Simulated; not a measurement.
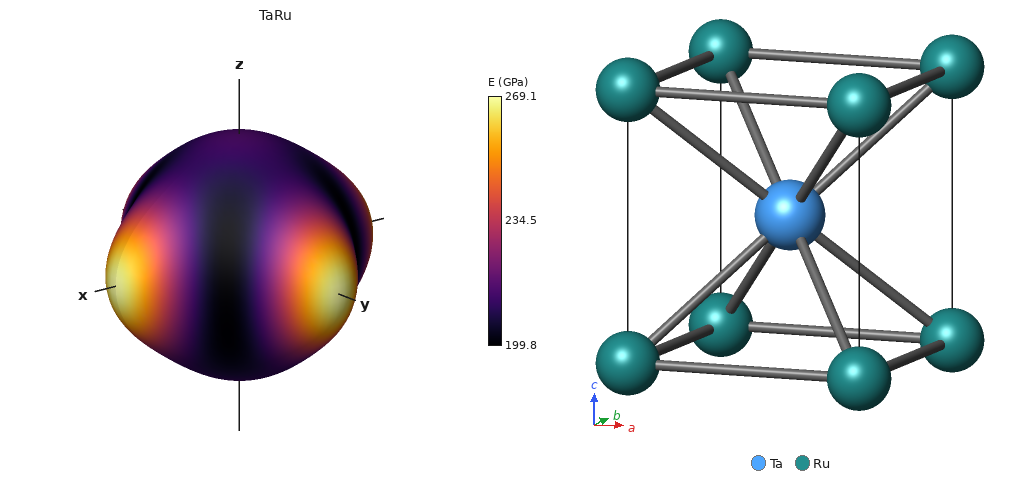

The picture above shows the Young's modulus as a surface whose radius and colour give its value in each direction for TaRu, space group P4/mmm (No. 123). The cell is drawn beside the plot.

Structure:
```yaml
crystal:
  lattice:
    - [3.04722, 0.00000, 0.00000]
    - [0.00000, 3.04722, 0.00000]
    - [0.00000, 0.00000, 3.38921]
  atoms:
    - { symbol: Ta, position: [0.50000, 0.50000, 0.50000] }
    - { symbol: Ru, position: [0.00000, 0.00000, 0.00000] }
```

How it was computed, with an electronic-structure code: elastic stress-strain coefficients at zero temperature from small strains of the given cell, Voigt order xx yy zz yz xz xy, Cartesian axes of the cell vectors; plane waves with PAW datasets, Γ-centred k mesh. Level: r2SCAN, no spin polarisation.

| setting | value |
| --- | --- |
| wave cutoff | 500 eV |
| k mesh | 14×14×12 |
| occupations | Fermi–Dirac |
| smearing width | 0.15 eV |
| ions | relaxed |
| strain amplitude | 0.005 |

**Between which limits does E lie over all directions?**

Over all directions E runs from 200 to 269 GPa, a ratio of 1.35.

**What is E along the Cartesian axes and along their diagonal?**

E is 269 GPa along x, 269 GPa along y and 216 GPa along z, and 201 GPa along the body diagonal x + y + z.

Caveats: metal sensitive to the k mesh.

A run of the r2SCAN elastic-constant calculation behind this (2 atoms in its input) took 5 min of wall time on one thread of Intel Xeon 6975P-C (Granite Rapids), with a peak memory of 0.83 GiB. Command: `dft run input.yaml --threads 1 --pin off --max-ram 3072MiB --backend cpu --events-out ev --progress --plain --runs-dir out`. The host was shared, so the time is rough. The program was a development build.
